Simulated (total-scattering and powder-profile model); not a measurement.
# Pair distribution function of SiC

Moissanite 6O SiC in the orthorhombic space group Cmc2₁, with a = 3.078 Å, b = 5.335 Å and c = 15.122 Å. Total scattering of X-rays by this structure would give the G(r) below, computed and cut at Q = 18 Å⁻¹.

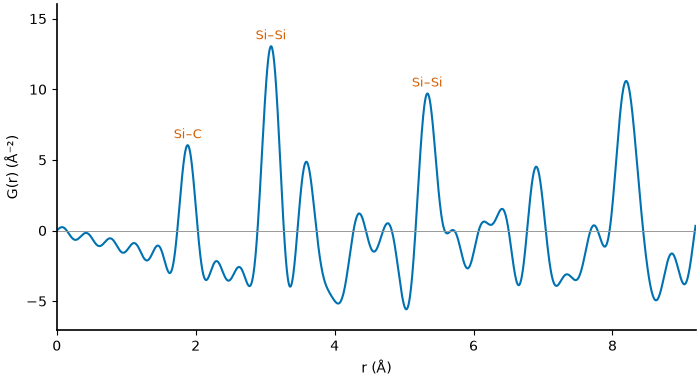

Si–C pairs make the first peak, at 1.88 Å. In the structure Si has on average four C neighbours at 1.87 to 1.92 Å. Next come C–C pairs at 3.06 to 3.14 Å, Si–Si pairs at 3.08 Å and Si–C pairs at 3.17 Å. Below the first distance there are no pairs, so G(r) falls along −4πρ₀r, here with ρ₀ = 0.097 atoms/Å³; the ripples on that line and between the peaks come from the cut at Q = 18 Å⁻¹. With X-rays a pair counts by the product of its electrons: Si–Si weighs 5.4 times as much as C–C.
